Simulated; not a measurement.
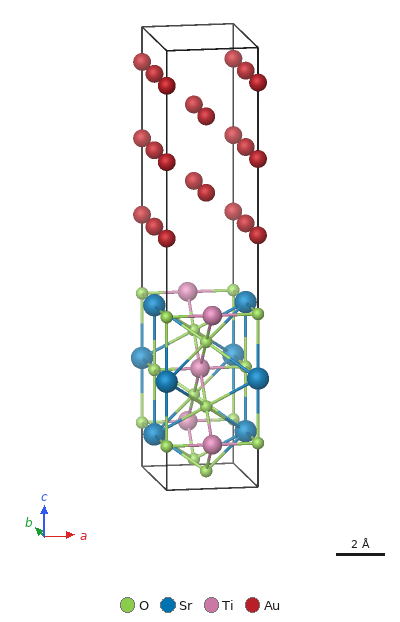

*The input geometry (ball-and-stick view of the cell of the calculation, seen slightly off an axis). An atom can appear more than once, as a periodic image.*

**Geometry relaxation of Sr3Ti3Au10O9 (part 1 of 4)**

The run: geometry relaxation of Sr3Ti3Au10O9 (interface cell, 25 atoms in the cell). Method and program: DFT PBE, scalar-relativistic, plane waves, PAW, no spin polarisation.

The structure derives from a Materials Project entry. It belongs to a series of runs on one base structure; here: film shifted by (0, 0) in the plane.

**Log**
```
Engine: dft, x86_64-unknown-linux-gnu
Pseudopotentials: kind: paw
Pseudopotential: O, paw, valence charge 6, recommended cutoff 420 eV (normal), O.paw
Pseudopotential: Sr, paw, valence charge 10, recommended cutoff 420 eV (normal), Sr.paw
Pseudopotential: Ti, paw, valence charge 12, recommended cutoff 420 eV (normal), Ti.paw
Pseudopotential: Au, paw, valence charge 19, recommended cutoff 420 eV (normal), Au.paw
Functional definition: PBE
  parameter kappa = 0.804
  parameter beta = 0.06672455060314922
  exchange = pbe_x(kappa = kappa, mu = beta*pi^2/3)
  correlation = pbe_c(beta = beta)
Crystal: 25 atoms, lattice volume = 415.134 Å³
Basis set: ecut = 420 eV, 8161 PW (Γ), exchange–correlation on 54×80×256 points (8 copies of the dense FFT grid, shifted against one another)
Bands: 186, of which v1, the nominal top of the filled ones, is band 155 counted from 1 (154 counted from 0)
Symmetry: 1 space group operations
Space group: P1 (ITA 1), of the structure as read, at distance tolerance 7.5e-5 Å
k-points: 56 of 108 (time reversal used)
Non-local potential: O, projectors of the file, l = 0: 2, l = 1: 2, l = 2: 1
Non-local potential: Sr, projectors of the file, l = 0: 3, l = 1: 2, l = 2: 2
Non-local potential: Ti, projectors of the file, l = 0: 3, l = 1: 2, l = 2: 3, l = 3: 1
Non-local potential: Au, projectors of the file, l = 0: 3, l = 1: 2, l = 2: 2, l = 3: 1
PAW form: soft (Blöchl's): semilocal exchange-correlation on the pseudo side does not see the compensation charge
PAW one-centre angular grid: O, 110 points (default); XC on 64 Gauss nodes
PAW one-centre angular grid: Sr, 110 points (default); XC on 64 Gauss nodes
PAW one-centre angular grid: Ti, 590 points (default); XC on 64 Gauss nodes
PAW one-centre angular grid: Au, 590 points (default); XC on 64 Gauss nodes
Initial density: superposition of atomic densities (neutral atoms: chi_scale 0, normalization atom), corrected by the library's trained network
Initial wavefunctions: pseudopotential atomic-orbital guess
Functional: x = pbe(κ = 0.804, μ = 0.2195149727645171), c = pbe(β = 0.06672455060314922)
SCF iter   1: F=—  HF=-154746.852438 eV  |F-HF|=—  |Δ(HF+E_count)|=         —  Δρ=1.67e-2  dr2=5.81e0  ethr=1.77e-3  ⟨swp⟩=6.2  Hψ=40749  notcnv=0  defer=383
preconditioner: auto → LDOS  [metal: Δε(μ)=0.002 eV  Ē_g=9.156 eV  σ=0.100 eV  W_gap=0.01  n_scr=128 (ndim 8)  ℏωp=25.8 eV  f_vac=0.039  D(μ)=6.20/eV (n_scr^D=28)  β→1.0]
SCF iter   2: F=—  HF=-154747.285641 eV  |F-HF|=—  |Δ(HF+E_count)|=   4.33e-1  Δρ=4.56e-2  dr2=4.15e1  ethr=1.77e-3  ⟨swp⟩=2.0  Hψ=12218  notcnv=0  defer=785  recentre
SCF iter   3: F=—  HF=-154746.765978 eV  |F-HF|=—  |Δ(HF+E_count)|=   5.20e-1  Δρ=8.59e-3  dr2=1.61e0  ethr=1.77e-3  ⟨swp⟩=1.3  Hψ=11450  notcnv=0  defer=517
SCF iter   4: F=—  HF=-154746.743170 eV  |F-HF|=—  |Δ(HF+E_count)|=   2.28e-2  Δρ=5.24e-3  dr2=2.86e-1  ethr=5.20e-4  ⟨swp⟩=1.1  Hψ=10312  notcnv=0  defer=442
SCF iter   5: F=—  HF=-154746.738759 eV  |F-HF|=—  |Δ(HF+E_count)|=   4.41e-3  Δρ=1.86e-3  dr2=2.92e-2  ethr=9.23e-5  ⟨swp⟩=1.0  Hψ=10891  notcnv=0  defer=463
SCF iter   6: F=—  HF=-154746.736577 eV  |F-HF|=—  |Δ(HF+E_count)|=   2.18e-3  Δρ=1.12e-3  dr2=4.14e-3  ethr=9.41e-6  ⟨swp⟩=2.0  Hψ=14580  notcnv=0  defer=463
SCF iter   7: F=—  HF=-154746.736312 eV  |F-HF|=—  |Δ(HF+E_count)|=   2.65e-4  Δρ=3.58e-4  dr2=1.22e-3  ethr=1.34e-6  ⟨swp⟩=2.0  Hψ=14425  notcnv=0  defer=463
SCF iter   8: F=—  HF=-154746.736268 eV  |F-HF|=—  |Δ(HF+E_count)|=   4.39e-5  Δρ=3.31e-4  dr2=8.56e-4  ethr=3.95e-7  ⟨swp⟩=2.0  Hψ=13818  notcnv=0  defer=463
SCF iter   9: F=—  HF=-154746.736229 eV  |F-HF|=—  |Δ(HF+E_count)|=   3.95e-5  Δρ=1.48e-4  dr2=9.43e-5  ethr=2.76e-7  ⟨swp⟩=2.0  Hψ=9668  notcnv=0  defer=463
SCF iter  10: F=—  HF=-154746.735720 eV  |F-HF|=—  |Δ(HF+E_count)|=   5.08e-4  Δρ=9.72e-5  dr2=1.67e-4  ethr=3.04e-8  ⟨swp⟩=2.0  Hψ=15372  notcnv=0  defer=463
SCF iter  11: F=—  HF=-154746.735718 eV  |F-HF|=—  |Δ(HF+E_count)|=   1.93e-6  Δρ=2.13e-5  dr2=4.62e-6  ethr=3.04e-8  ⟨swp⟩=1.2  Hψ=9220  notcnv=0  defer=463
SCF iter  12: F=—  HF=-154746.735718 eV  |F-HF|=—  |Δ(HF+E_count)|=   3.81e-8  Δρ=5.45e-6  dr2=2.86e-7  ethr=1.49e-9  ⟨swp⟩=2.0  Hψ=11913  notcnv=0  defer=463
SCF iter  13: F=-154746.735718 eV  HF=-154746.735718 eV  |F-HF|=8.38e-9  |Δ(HF+E_count)|=   2.59e-8  Δρ=2.10e-6  dr2=2.82e-8  ethr=3.23e-11  ⟨swp⟩=16.3  Hψ=76510  notcnv=0
SCF 1 converged in 13 iterations: F = -154746.735718 eV  dr2 = 2.82e-8
  greatest PAW one-centre occupation: 1.000 electrons in one spin orbital (limit 2), on the Au atom at site 22 (counted from 0), in its partial waves of l = 0
relax step   1: F+E_penalty+E_count = -154746.73571842 eV  Δ(F+E_penalty+E_count) = +0.000e0 eV  max|allowed force component| = 3.901e0 eV/Å  Δτ_max = 0.0000 Å  P = -2.927 GPa  Ω = 415.134 Å³  fix = [a, b, alpha, beta, gamma]  reactions: a -3.286, b -0.145 GPa; alpha +0.002, beta +0.016, gamma -0.000 GPa/rad  (13 SCF iters, dr2 threshold 1.00e-7 eV, accepted)
Crystal: 25 atoms, lattice volume = 401.185 Å³
Basis set: ecut = 420 eV, 7883 PW (Γ), exchange–correlation on 54×80×256 points (8 copies of the dense FFT grid, shifted against one another)
Initial density: handed on by an earlier stage of this run
Initial wavefunctions: those handed on with the density
SCF iter   1: F=—  HF=-154750.197582 eV  |F-HF|=—  |Δ(HF+E_count)|=         —  Δρ=2.63e-2  dr2=2.60e1  ethr=3.10e-3  ⟨swp⟩=7.4  Hψ=37029  notcnv=0  defer=269
preconditioner: auto → LDOS  [metal: Δε(μ)=0.038 eV  Ē_g=9.442 eV  σ=0.100 eV  W_gap=0.21  n_scr=124 (ndim 8)  ℏωp=26.2 eV  f_vac=0.029  D(μ)=2.68/eV (n_scr^D=6)  β→1.0]
SCF iter   2: F=—  HF=-154772.138057 eV  |F-HF|=—  |Δ(HF+E_count)|=    2.19e1  Δρ=2.63e-1  dr2=1.58e3  ethr=3.10e-3  ⟨swp⟩=3.0  Hψ=19193  notcnv=0  defer=1208  recentre
SCF iter   3: F=—  HF=-154749.890292 eV  |F-HF|=—  |Δ(HF+E_count)|=    2.22e1  Δρ=2.38e-2  dr2=2.07e1  ethr=3.10e-3  ⟨swp⟩=3.0  Hψ=18727  notcnv=0  defer=1058
SCF iter   4: F=—  HF=-154749.237079 eV  |F-HF|=—  |Δ(HF+E_count)|=   6.53e-1  Δρ=1.74e-2  dr2=1.11e1  ethr=3.10e-3  ⟨swp⟩=1.4  Hψ=12040  notcnv=0  defer=1148
SCF iter   5: F=—  HF=-154748.715211 eV  |F-HF|=—  |Δ(HF+E_count)|=   5.22e-1  Δρ=8.35e-3  dr2=1.92e0  ethr=3.10e-3  ⟨swp⟩=2.5  Hψ=11269  notcnv=0  defer=1171
SCF iter   6: F=—  HF=-154748.610445 eV  |F-HF|=—  |Δ(HF+E_count)|=   1.05e-1  Δρ=4.62e-3  dr2=2.81e-1  ethr=6.18e-4  ⟨swp⟩=2.6  Hψ=12101  notcnv=0  defer=1239
SCF iter   7: F=—  HF=-154748.641848 eV  |F-HF|=—  |Δ(HF+E_count)|=   3.14e-2  Δρ=1.28e-2  dr2=3.04e0  ethr=9.07e-5  ⟨swp⟩=1.9  Hψ=10016  notcnv=0  defer=1239  recentre
SCF iter   8: F=—  HF=-154748.645626 eV  |F-HF|=—  |Δ(HF+E_count)|=   3.78e-3  Δρ=7.32e-3  dr2=9.78e-1  ethr=9.07e-5  ⟨swp⟩=2.2  Hψ=12678  notcnv=0  defer=1210
SCF iter   9: F=—  HF=-154748.615480 eV  |F-HF|=—  |Δ(HF+E_count)|=   3.01e-2  Δρ=5.19e-3  dr2=4.06e-1  ethr=9.07e-5  ⟨swp⟩=1.2  Hψ=9574  notcnv=0  defer=1210
SCF iter  10: F=—  HF=-154748.599929 eV  |F-HF|=—  |Δ(HF+E_count)|=   1.56e-2  Δρ=1.91e-3  dr2=4.73e-2  ethr=9.07e-5  ⟨swp⟩=1.1  Hψ=9204  notcnv=0  defer=1210
SCF iter  11: F=—  HF=-154748.599205 eV  |F-HF|=—  |Δ(HF+E_count)|=   7.25e-4  Δρ=1.64e-3  dr2=4.38e-2  ethr=1.53e-5  ⟨swp⟩=1.3  Hψ=11117  notcnv=0  defer=1207
SCF iter  12: F=—  HF=-154748.598486 eV  |F-HF|=—  |Δ(HF+E_count)|=   7.18e-4  Δρ=7.33e-4  dr2=9.00e-3  ethr=1.41e-5  ⟨swp⟩=1.0  Hψ=9940  notcnv=0  defer=1209
SCF iter  13: F=—  HF=-154748.598383 eV  |F-HF|=—  |Δ(HF+E_count)|=   1.03e-4  Δρ=5.23e-4  dr2=4.38e-3  ethr=2.90e-6  ⟨swp⟩=1.0  Hψ=9197  notcnv=0  defer=1209
SCF iter  14: F=—  HF=-154748.598289 eV  |F-HF|=—  |Δ(HF+E_count)|=   9.38e-5  Δρ=8.27e-5  dr2=1.06e-4  ethr=1.41e-6  ⟨swp⟩=1.0  Hψ=9197  notcnv=0  defer=1209
SCF iter  15: F=—  HF=-154748.597970 eV  |F-HF|=—  |Δ(HF+E_count)|=   3.19e-4  Δρ=4.12e-5  dr2=2.01e-5  ethr=3.41e-8  ⟨swp⟩=2.0  Hψ=13711  notcnv=0  defer=1209
SCF iter  16: F=-154748.597969 eV  HF=-154748.597970 eV  |F-HF|=8.74e-7  |Δ(HF+E_count)|=   3.71e-7  Δρ=9.93e-6  dr2=9.63e-7  ethr=8.06e-10  ⟨swp⟩=17.1  Hψ=91153  notcnv=0
SCF 2 converged in 16 iterations: F = -154748.597969 eV  dr2 = 9.63e-7
[... from here on the iterations of each SCF are left out, up to the last one ...]
relax step   2: F+E_penalty+E_count = -154748.59796919 eV  Δ(F+E_penalty+E_count) = -1.862e0 eV  max|allowed force component| = 4.453e0 eV/Å  Δτ_max = 0.1949 Å  P = -0.841 GPa  Ω = 401.185 Å³  energy of the carried Pulay correction = +2.445e-2 eV  fix = [a, b, alpha, beta, gamma]  reactions: a -2.286, b +1.407 GPa; alpha +0.003, beta +0.020, gamma +0.000 GPa/rad  (16 SCF iters, dr2 threshold 2.50e-6 eV, accepted)
[... from here on the SCF iterations and repeated set-up lines of each step are left out, up to the last step ...]
SCF 3 converged in 14 iterations: F = -154750.281508 eV  dr2 = 3.27e-7
relax step   3: F+E_penalty+E_count = -154750.28150774 eV  Δ(F+E_penalty+E_count) = -1.684e0 eV  max|allowed force component| = 1.399e0 eV/Å  Δτ_max = 0.1948 Å  P = +2.669 GPa  Ω = 395.532 Å³  energy of the carried Pulay correction = +3.460e-2 eV  fix = [a, b, alpha, beta, gamma]  reactions: a -0.715, b +4.763 GPa; alpha +0.003, beta +0.020, gamma +0.000 GPa/rad  (14 SCF iters, dr2 threshold 2.50e-6 eV, accepted)
SCF 4 converged in 11 iterations: F = -154750.844723 eV  dr2 = 1.08e-6
relax step   4: F+E_penalty+E_count = -154750.84472326 eV  Δ(F+E_penalty+E_count) = -5.632e-1 eV  max|allowed force component| = 5.870e-1 eV/Å  Δτ_max = 0.1947 Å  P = +0.354 GPa  Ω = 405.428 Å³  energy of the carried Pulay correction = +1.693e-2 eV  fix = [a, b, alpha, beta, gamma]  reactions: a -2.755, b +3.482 GPa; alpha +0.003, beta +0.018, gamma +0.000 GPa/rad  (11 SCF iters, dr2 threshold 2.50e-6 eV, accepted)
SCF 5 converged in 10 iterations: F = -154751.009198 eV  dr2 = 1.92e-6
relax step   5: F+E_penalty+E_count = -154751.00919776 eV  Δ(F+E_penalty+E_count) = -1.645e-1 eV  max|allowed force component| = 3.387e-1 eV/Å  Δτ_max = 0.1939 Å  P = +1.023 GPa  Ω = 408.285 Å³  energy of the carried Pulay correction = +1.190e-2 eV  fix = [a, b, alpha, beta, gamma]  reactions: a -1.906, b +4.072 GPa; alpha +0.004, beta +0.020, gamma +0.000 GPa/rad  (10 SCF iters, dr2 threshold 2.50e-6 eV, accepted)
SCF 6 converged in 11 iterations: F = -154751.055431 eV  dr2 = 4.55e-7
relax step   6: F+E_penalty+E_count = -154751.05543120 eV  Δ(F+E_penalty+E_count) = -4.623e-2 eV  max|allowed force component| = 4.345e-1 eV/Å  Δτ_max = 0.1407 Å  P = +0.664 GPa  Ω = 412.609 Å³  energy of the carried Pulay correction = +4.365e-3 eV  fix = [a, b, alpha, beta, gamma]  reactions: a -2.103, b +3.947 GPa; alpha +0.005, beta +0.019, gamma +0.000 GPa/rad  (11 SCF iters, dr2 threshold 2.50e-6 eV, accepted)
SCF 7 converged in 9 iterations: F = -154751.053546 eV  dr2 = 1.81e-6
relax step   7: F+E_penalty+E_count = -154751.05354571 eV  Δ(F+E_penalty+E_count) = +1.885e-3 eV  max|allowed force component| = 4.855e-1 eV/Å  Δτ_max = 0.1268 Å  P = +0.263 GPa  Ω = 419.002 Å³  energy of the carried Pulay correction = -6.636e-3 eV  fix = [a, b, alpha, beta, gamma]  reactions: a -2.919, b +3.759 GPa; alpha +0.007, beta +0.098, gamma +0.000 GPa/rad  (9 SCF iters, dr2 threshold 2.50e-6 eV, accepted)
SCF 8 converged in 10 iterations: F = -154751.064032 eV  dr2 = 4.17e-7
relax step   8: F+E_penalty+E_count = -154751.06403202 eV  Δ(F+E_penalty+E_count) = -1.049e-2 eV  max|allowed force component| = 4.192e-1 eV/Å  Δτ_max = 0.1055 Å  P = +0.782 GPa  Ω = 416.777 Å³  energy of the carried Pulay correction = -2.828e-3 eV  fix = [a, b, alpha, beta, gamma]  reactions: a -1.919, b +4.103 GPa; alpha +0.039, beta +0.384, gamma +0.002 GPa/rad  (10 SCF iters, dr2 threshold 2.50e-6 eV, accepted)
SCF 9 converged in 10 iterations: F = -154751.204276 eV  dr2 = 8.50e-7
relax step   9: F+E_penalty+E_count = -154751.20427640 eV  Δ(F+E_penalty+E_count) = -1.402e-1 eV  max|allowed force component| = 2.373e-1 eV/Å  Δτ_max = 0.2000 Å  P = +0.680 GPa  Ω = 415.710 Å³  energy of the carried Pulay correction = -9.924e-4 eV  fix = [a, b, alpha, beta, gamma]  reactions: a -2.076, b +4.097 GPa; alpha +0.109, beta +0.520, gamma +0.023 GPa/rad  (10 SCF iters, dr2 threshold 2.50e-6 eV, accepted)
SCF 10 converged in 10 iterations: F = -154751.423818 eV  dr2 = 1.40e-6
relax step  10: F+E_penalty+E_count = -154751.42381770 eV  Δ(F+E_penalty+E_count) = -2.195e-1 eV  max|allowed force component| = 4.502e-1 eV/Å  Δτ_max = 0.1939 Å  P = +0.809 GPa  Ω = 412.995 Å³  energy of the carried Pulay correction = +3.695e-3 eV  fix = [a, b, alpha, beta, gamma]  reactions: a -1.591, b +4.205 GPa; alpha +0.225, beta +0.617, gamma +0.051 GPa/rad  (10 SCF iters, dr2 threshold 2.50e-6 eV, accepted)
SCF 11 converged in 10 iterations: F = -154751.700933 eV  dr2 = 7.48e-7
relax step  11: F+E_penalty+E_count = -154751.70093294 eV  Δ(F+E_penalty+E_count) = -2.771e-1 eV  max|allowed force component| = 6.500e-1 eV/Å  Δτ_max = 0.1941 Å  P = +1.200 GPa  Ω = 407.250 Å³  energy of the carried Pulay correction = +1.372e-2 eV  fix = [a, b, alpha, beta, gamma]  reactions: a -1.016, b +4.462 GPa; alpha +0.424, beta +0.609, gamma +0.093 GPa/rad  (10 SCF iters, dr2 threshold 2.50e-6 eV, accepted)
SCF 12 converged in 10 iterations: F = -154752.011198 eV  dr2 = 1.19e-6
relax step  12: F+E_penalty+E_count = -154752.01119752 eV  Δ(F+E_penalty+E_count) = -3.103e-1 eV  max|allowed force component| = 3.689e-1 eV/Å  Δτ_max = 0.1943 Å  P = +1.196 GPa  Ω = 401.351 Å³  energy of the carried Pulay correction = +2.416e-2 eV  fix = [a, b, alpha, beta, gamma]  reactions: a -0.996, b +4.296 GPa; alpha +0.777, beta +0.285, gamma +0.141 GPa/rad  (10 SCF iters, dr2 threshold 2.50e-6 eV, accepted)
SCF 13 converged in 9 iterations: F = -154752.274480 eV  dr2 = 1.66e-6
relax step  13: F+E_penalty+E_count = -154752.27448020 eV  Δ(F+E_penalty+E_count) = -2.633e-1 eV  max|allowed force component| = 2.698e-1 eV/Å  Δτ_max = 0.1980 Å  P = +0.961 GPa  Ω = 400.767 Å³  energy of the carried Pulay correction = +2.520e-2 eV  fix = [a, b, alpha, beta, gamma]  reactions: a -1.002, b +4.070 GPa; alpha +1.064, beta -0.030, gamma +0.117 GPa/rad  (9 SCF iters, dr2 threshold 2.50e-6 eV, accepted)
SCF 14 converged in 9 iterations: F = -154752.354885 eV  dr2 = 1.84e-6
relax step  14: F+E_penalty+E_count = -154752.35488513 eV  Δ(F+E_penalty+E_count) = -8.040e-2 eV  max|allowed force component| = 1.217e0 eV/Å  Δτ_max = 0.1938 Å  P = +1.966 GPa  Ω = 396.154 Å³  energy of the carried Pulay correction = +3.348e-2 eV  fix = [a, b, alpha, beta, gamma]  reactions: a -0.520, b +4.803 GPa; alpha +0.932, beta -0.487, gamma +0.061 GPa/rad  (9 SCF iters, dr2 threshold 2.50e-6 eV, accepted)
SCF 15 converged in 9 iterations: F = -154752.554191 eV  dr2 = 1.72e-6
relax step  15: F+E_penalty+E_count = -154752.55419098 eV  Δ(F+E_penalty+E_count) = -1.993e-1 eV  max|allowed force component| = 5.604e-1 eV/Å  Δτ_max = 0.2000 Å  P = +1.646 GPa  Ω = 397.173 Å³  energy of the carried Pulay correction = +3.164e-2 eV  fix = [a, b, alpha, beta, gamma]  reactions: a -0.555, b +4.666 GPa; alpha +0.481, beta -0.118, gamma +0.013 GPa/rad  (9 SCF iters, dr2 threshold 2.50e-6 eV, accepted)
SCF 16 converged in 9 iterations: F = -154752.642697 eV  dr2 = 6.34e-7
relax step  16: F+E_penalty+E_count = -154752.64269702 eV  Δ(F+E_penalty+E_count) = -8.851e-2 eV  max|allowed force component| = 3.358e-1 eV/Å  Δτ_max = 0.1965 Å  P = +1.208 GPa  Ω = 398.776 Å³  energy of the carried Pulay correction = +2.876e-2 eV  fix = [a, b, alpha, beta, gamma]  reactions: a -0.726, b +4.544 GPa; alpha +0.217, beta +0.130, gamma -0.012 GPa/rad  (9 SCF iters, dr2 threshold 2.50e-6 eV, accepted)
SCF 17 converged in 9 iterations: F = -154752.684605 eV  dr2 = 7.56e-7
relax step  17: F+E_penalty+E_count = -154752.68460523 eV  Δ(F+E_penalty+E_count) = -4.191e-2 eV  max|allowed force component| = 2.498e-1 eV/Å  Δτ_max = 0.2000 Å  P = +1.411 GPa  Ω = 397.240 Å³  energy of the carried Pulay correction = +3.152e-2 eV  fix = [a, b, alpha, beta, gamma]  reactions: a -0.806, b +4.724 GPa; alpha -0.068, beta +0.038, gamma +0.004 GPa/rad  (9 SCF iters, dr2 threshold 2.50e-6 eV, accepted)
SCF 18 converged in 8 iterations: F = -154752.695499 eV  dr2 = 1.52e-6
relax step  18: F+E_penalty+E_count = -154752.69549899 eV  Δ(F+E_penalty+E_count) = -1.089e-2 eV  max|allowed force component| = 1.995e-1 eV/Å  Δτ_max = 0.0867 Å  P = +1.128 GPa  Ω = 398.567 Å³  energy of the carried Pulay correction = +2.914e-2 eV  fix = [a, b, alpha, beta, gamma]  reactions: a -0.916, b +4.488 GPa; alpha -0.146, beta -0.093, gamma +0.009 GPa/rad  (8 SCF iters, dr2 threshold 2.50e-6 eV, accepted)
SCF 19 converged in 8 iterations: F = -154752.695995 eV  dr2 = 2.12e-6
relax step  19: F+E_penalty+E_count = -154752.69599463 eV  Δ(F+E_penalty+E_count) = -4.956e-4 eV  max|allowed force component| = 2.203e-1 eV/Å  Δτ_max = 0.1039 Å  P = +1.505 GPa  Ω = 396.905 Å³  energy of the carried Pulay correction = +3.213e-2 eV  fix = [a, b, alpha, beta, gamma]  (8 SCF iters, dr2 threshold 2.49e-6 eV, rejected (line search))
SCF 20 converged in 12 iterations: F = -154752.707610 eV  dr2 = 1.07e-9
relax step  20: F+E_penalty+E_count = -154752.70761015 eV  Δ(F+E_penalty+E_count) = -1.211e-2 eV  max|allowed force component| = 7.816e-2 eV/Å  Δτ_max = 0.0503 Å  P = +1.042 GPa  Ω = 397.868 Å³  energy of the carried Pulay correction = +3.039e-2 eV  fix = [a, b, alpha, beta, gamma]  reactions: a -0.936, b +4.320 GPa; alpha -0.114, beta +0.034, gamma +0.008 GPa/rad  (12 SCF iters, accepted)
SCF 21 converged in 8 iterations: F = -154752.711979 eV  dr2 = 2.12e-7
relax step  21: F+E_penalty+E_count = -154752.71197886 eV  Δ(F+E_penalty+E_count) = -4.369e-3 eV  max|allowed force component| = 6.634e-2 eV/Å  Δτ_max = 0.0291 Å  P = +1.120 GPa  Ω = 397.376 Å³  energy of the carried Pulay correction = +3.128e-2 eV  fix = [a, b, alpha, beta, gamma]  reactions: a -0.919, b +4.331 GPa; alpha -0.050, beta -0.012, gamma +0.000 GPa/rad  (8 SCF iters, dr2 threshold 3.82e-7 eV, accepted)
SCF 22 converged in 7 iterations: F = -154752.712743 eV  dr2 = 1.47e-7
relax step  22: F+E_penalty+E_count = -154752.71274345 eV  Δ(F+E_penalty+E_count) = -7.646e-4 eV  max|allowed force component| = 2.885e-2 eV/Å  Δτ_max = 0.0091 Å  P = +1.170 GPa  Ω = 397.167 Å³  energy of the carried Pulay correction = +3.165e-2 eV  fix = [a, b, alpha, beta, gamma]  reactions: a -0.882, b +4.373 GPa; alpha -0.065, beta -0.005, gamma +0.000 GPa/rad  (7 SCF iters, dr2 threshold 2.75e-7 eV, accepted)
SCF 23 converged in 7 iterations: F = -154752.712733 eV  dr2 = 2.47e-8
relax step  23: F+E_penalty+E_count = -154752.71273326 eV  Δ(F+E_penalty+E_count) = +1.019e-5 eV  max|allowed force component| = 5.311e-3 eV/Å  Δτ_max = 0.0043 Å  P = +1.155 GPa  Ω = 397.217 Å³  energy of the carried Pulay correction = +3.156e-2 eV  fix = [a, b, alpha, beta, gamma]  reactions: a -0.890, b +4.358 GPa; alpha -0.062, beta -0.001, gamma -0.000 GPa/rad  (7 SCF iters, dr2 threshold 5.20e-8 eV, accepted)
SCF 24 converged in 8 iterations: F = -154752.691176 eV  dr2 = 6.86e-10
relax step  24: F+E_penalty+E_count = -154752.69117557 eV  Δ(F+E_penalty+E_count) = +2.156e-2 eV  max|allowed force component| = 5.040e-3 eV/Å  Δτ_max = 0.0000 Å  P = +1.065 GPa  Ω = 397.217 Å³  fix = [a, b, alpha, beta, gamma]  reactions: a -0.945, b +4.303 GPa; alpha -0.062, beta -0.001, gamma -0.000 GPa/rad  stress off target by 1.63e-1 GPa on what of the cell is left free  SCF on the basis re-selected at this cell (its energy is not comparable with the rows above)  (8 SCF iters)
SCF 25 converged in 8 iterations: F = -154752.692518 eV  dr2 = 3.03e-8
relax step  25: F+E_penalty+E_count = -154752.69251812 eV  Δ(F+E_penalty+E_count) = -1.343e-3 eV  max|allowed force component| = 1.158e-2 eV/Å  Δτ_max = 0.0047 Å  P = +1.231 GPa  Ω = 396.568 Å³  energy of the carried Pulay correction = +1.155e-3 eV  fix = [a, b, alpha, beta, gamma]  reactions: a -0.784, b +4.431 GPa; alpha -0.064, beta -0.001, gamma -0.000 GPa/rad  (8 SCF iters, dr2 threshold 6.65e-8 eV, accepted)
iter 1 solved again at ethr=5.12e-7 eV; its pass at ethr=3.10e-3 eV (dr2=1.59e-3 eV) is discarded
```

Timing: a run of the PBE cell relaxation behind this (25 atoms in its input) needed 38 min of wall time on 8 threads of Intel Xeon Platinum 8259CL (Skylake/Cascade Lake), with a peak memory of 5.3 GiB. The command was `dft run input.yaml --threads 8 --pin off --max-ram 20480MiB --backend cpu --events-out ev --progress --plain --runs-dir out`. The host was shared with other jobs. The program was a development build.
